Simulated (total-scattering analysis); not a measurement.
# Thermal motion in fcc Ni

500 atoms of fcc Ni were heated step by step at zero pressure. The method: classical molecular dynamics, EAM universal-3 functions (Foiles, Baskes and Daw, Phys. Rev. B 33, 7983 (1986)). On the left stands the X-ray G(r) at four temperatures, each an average over 5.2 ps, on the right the mean square displacement along one direction.

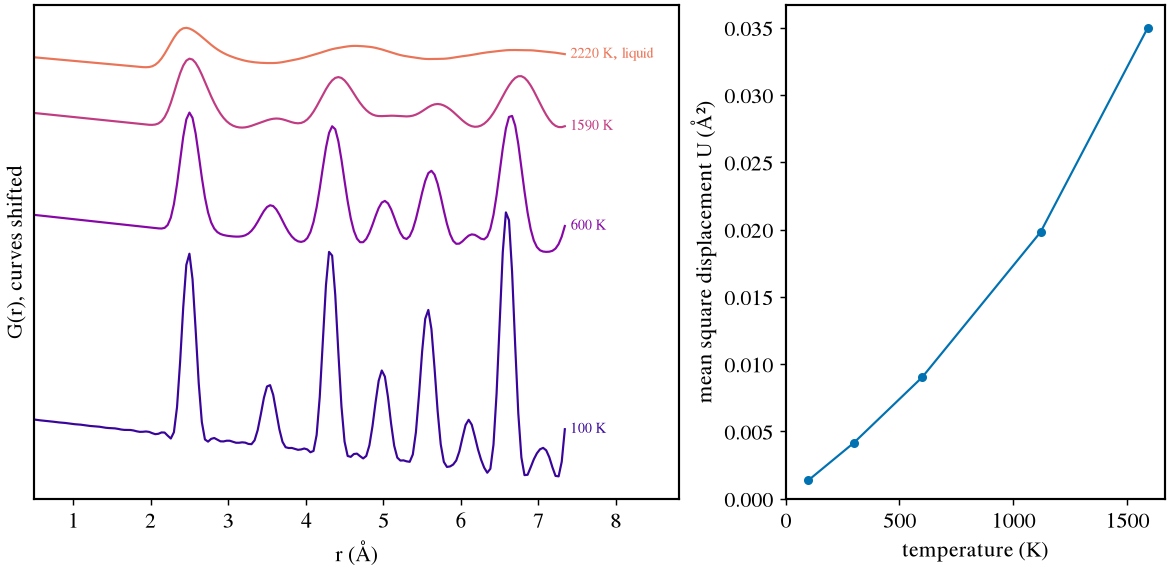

The peaks of G(r) are the distances between atoms; small ripples between them can come from the limited range of Q. Heating makes them wider and lower, since every atom swings further: U of Ni grows from 0.0042 Å² at 300 K to 0.035 Å² at 1590 K. Over that range T rises 5.3-fold and U 8.4-fold, more than in proportion, since the vibrations aren't quite harmonic. The motion is classical, so U goes to zero with the temperature; real atoms keep their zero-point motion. The crystal still holds at 1590 K, and the run at 2220 K is liquid. The melting point can't be read off from that: a small perfect crystal without a surface overheats, so it may even lie below 1590 K.

Unless a measurement is named, the values are calculated.

Cost of the run (LAMMPS, dynamics of 29001 steps in all, Ni, 500 atoms): 17 s of wall time on 1 thread of Arm Neoverse V1, shared host.
